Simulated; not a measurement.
Run report: CH$_{4}$BFO$_{2}$, single-point calculation

- system: CH$_{4}$BFO$_{2}$
- method: RKS PBE0-D4/def2-TZVPP

The geometry is the product side of a reaction. The reaction was set up to form O2–H5 and B1–C4 and to break B1–O2 and C4–H5 (atoms counted from 1 in the order of the input); sticks are drawn by distance alone. The geometry comes from this level: PBE0-D4/def2-TZVP.

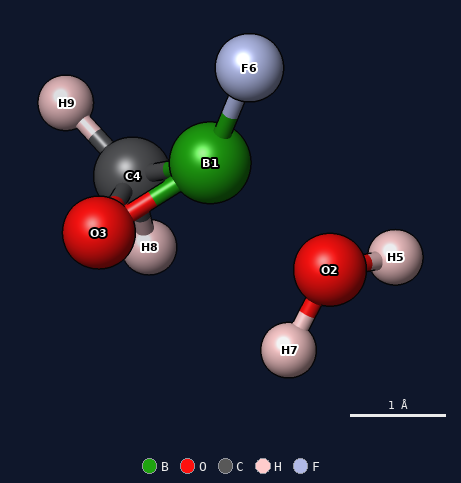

**Figure 1.** The structure as given in the input (ball-and-stick view, seen at a tilt; atoms are numbered from 1 in the order of the input). Bond lengths as drawn: B–C 1.53 Å, B–F 1.35 Å, B–O 1.38 Å, C–H 1.09 Å, C–O 1.49 Å and H–O 0.96 to 0.97 Å.

## The input
```yaml
crystal:
  periodic: [false, false, false]
  atoms:
    - {symbol: B, position_ang: [-0.277075, -0.577361, 0.259515]}
    - {symbol: O, position_ang: [1.290623, -0.730846, -0.367317]}
    - {symbol: O, position_ang: [-1.071745, -0.172682, -0.797475]}
    - {symbol: C, position_ang: [-0.800219, 0.855233, 0.243409]}
    - {symbol: H, position_ang: [1.957260, -0.293424, 0.174908]}
    - {symbol: F, position_ang: [-0.388786, -1.656406, 1.054994]}
    - {symbol: H, position_ang: [1.238157, -0.276912, -1.219671]}
    - {symbol: H, position_ang: [-0.251844, 1.715943, -0.140520]}
    - {symbol: H, position_ang: [-1.696372, 1.136356, 0.792156]}
basis:
  gaussian: {orbitals: def2-TZVPP}
hamiltonian: {xc: pbe0, dispersion: d4}
output: {orbitals: {seedname: orbitals}}
```

Hardware: 4 threads of Arm Neoverse V1, 23 GiB of memory available, shared host.

Launched with:
```bash
dft run in.yaml --threads 4 --pin off --events-out ev --progress --plain --max-ram 9574MiB
```

## What the program printed
```
Functional definition: PBE0
  name "PBE0"
  cite "Adamo & Barone, J. Chem. Phys. 110, 6158 (1999) doi:10.1063/1.478522"
  cite "Perdew, Burke & Ernzerhof, Phys. Rev. Lett. 77, 3865 (1996) doi:10.1103/PhysRevLett.77.3865"
  parent pbe
  parameter a = 0.25
  parameter kappa = 0.804
  parameter beta = 0.06672455060314922
  exchange = (1 - a)*pbe_x(kappa = kappa, mu = beta*pi^2/3) + a*exact_x
  correlation = pbe_c(beta = beta)
1043 factors; their error is unknown
mean field evaluation 1: about -8577.8230 eV, gradient 6.5e1 eV
mean field evaluation 2: about -8572.1765 eV, gradient 8.7e1 eV
mean field evaluation 4: about -8585.3256 eV, gradient 3.9e0 eV
mean field evaluation 8: about -8585.3494 eV, gradient 5.5e-2 eV
mean field evaluation 16: about -8585.3669 eV, gradient 4.6e-5 eV
mean field -8585.36689619 eV, -315.5064140644 hartree, gradient 4.6e-5 eV, S^2 0.000000; 0 other end points of the search recorded, 0 dependent functions left out
reference -8585.36692552 eV, -315.5064151421 hartree; 20, 20 occupied and 191, 191 virtual orbitals, 1043 factors
Total energy: -8585.47677438 eV, -315.5104520132 hartree
```

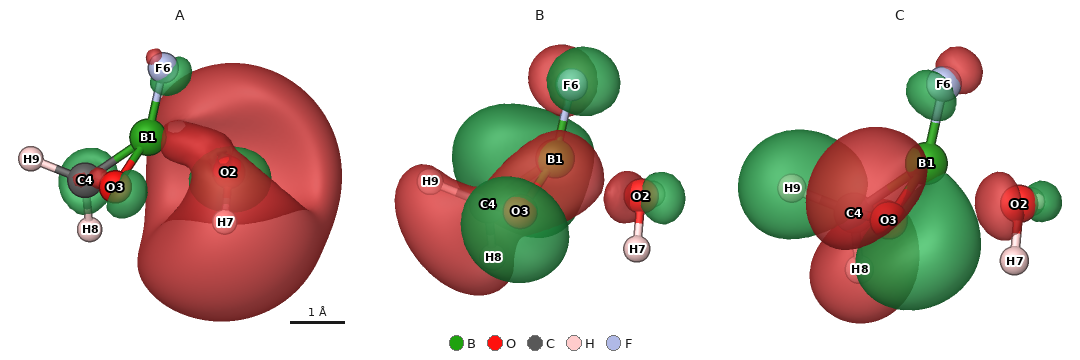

**Figure 2.** Three frontier orbitals at ±0.08 Å⁻³ᐟ² (green and red are the two phases). C is the HOMO−1 (−7.93 eV). B is the HOMO (−7.24 eV). It lies mainly on C4 (35 %), O3 (25 %), B1 (20 %) and F6 (10 %). A is the LUMO (−0.39 eV). By Hirshfeld shares it lies mainly on H5 (35 %), H7 (25 %), O2 (20 %) and B1 (10 %). The HOMO–LUMO gap is 6.85 eV between the orbital energies.

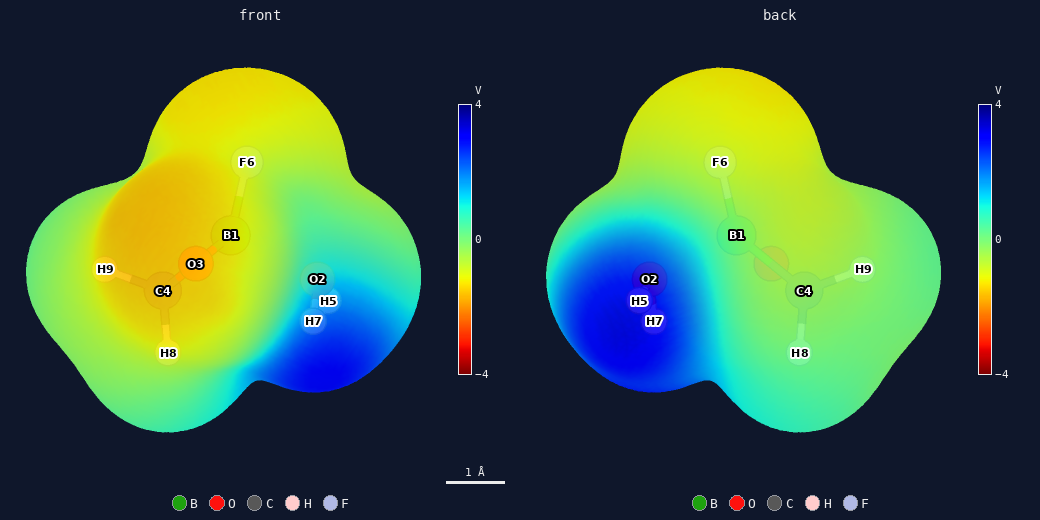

**Figure 3.** The molecular electrostatic potential painted on the density surface at 0.001 e/bohr³, seen face on and from behind; red is negative and blue positive. A positive charge is drawn to the negative regions and a negative charge to the positive ones.

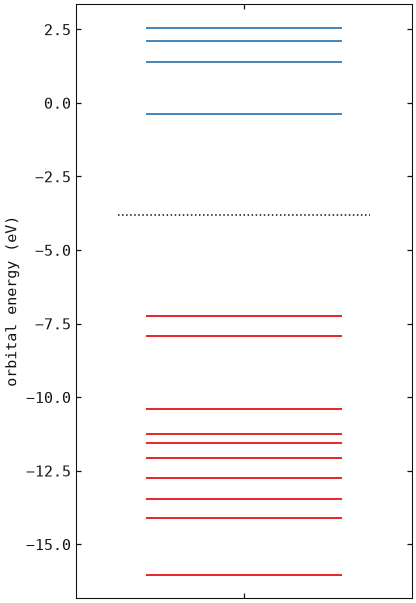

**Figure 4.** Orbital energies near the frontier; the dotted line parts filled from empty levels, and levels within 0.02 eV of each other stand side by side. Highest filled −7.24 eV, lowest empty −0.39 eV, 6.85 eV apart.

## Summary

- outcome: converged
- total energy: −8585.4768 eV
- mean-field energy: −8585.3669 eV
- dispersion energy: −0.1098 eV
- SCF solution under orbital rotations: stable
- HOMO: −7.24 eV
- LUMO: −0.39 eV
- wall time: 2 s (CPU time 7 s)
- peak memory: 0.44 GiB
